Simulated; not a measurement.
# Cr₂CuO₄: crystal structure

Cr₂CuO₄ in the cubic space group Fd3̄m; a = 8.363 Å. Cell and atoms were relaxed with PBE.

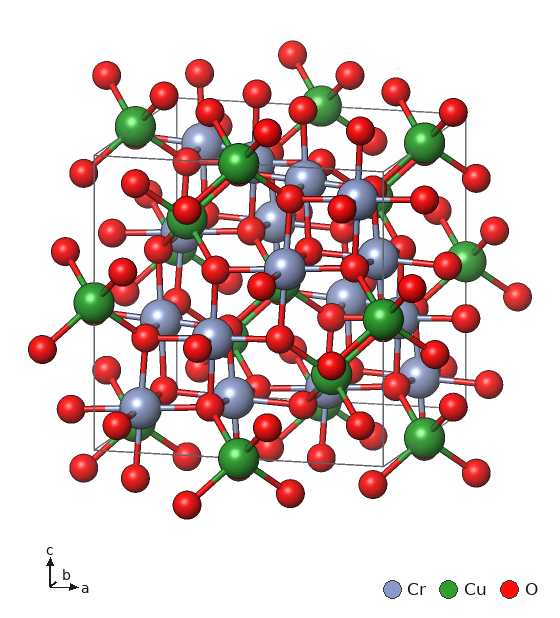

Thin lines mark the conventional cell. Atoms beyond the cell are drawn where they complete the neighbours of those inside.

## Exercises

1. By how many O atoms is Cr surrounded, and in which shape?
2. How many O atoms surround each Cu, and how are they arranged?
3. And seen from O: to which atoms is it bound?

## Answers

1. Six O, at the corners of a distorted octahedron, 1.98 Å away.
2. Four O, at the corners of a regular tetrahedron, 2.01 Å away.
3. To three Cr and one Cu.

The run says nothing on whether this crystal structure is the stable one.

Cost of the run (cell relaxation, PBE, spin-polarised, Cr2CuO4, 14 atoms, k-mesh 6×6×6, cutoff 420 eV): 77 s of wall time on 8 threads of Arm Neoverse N1, shared host.
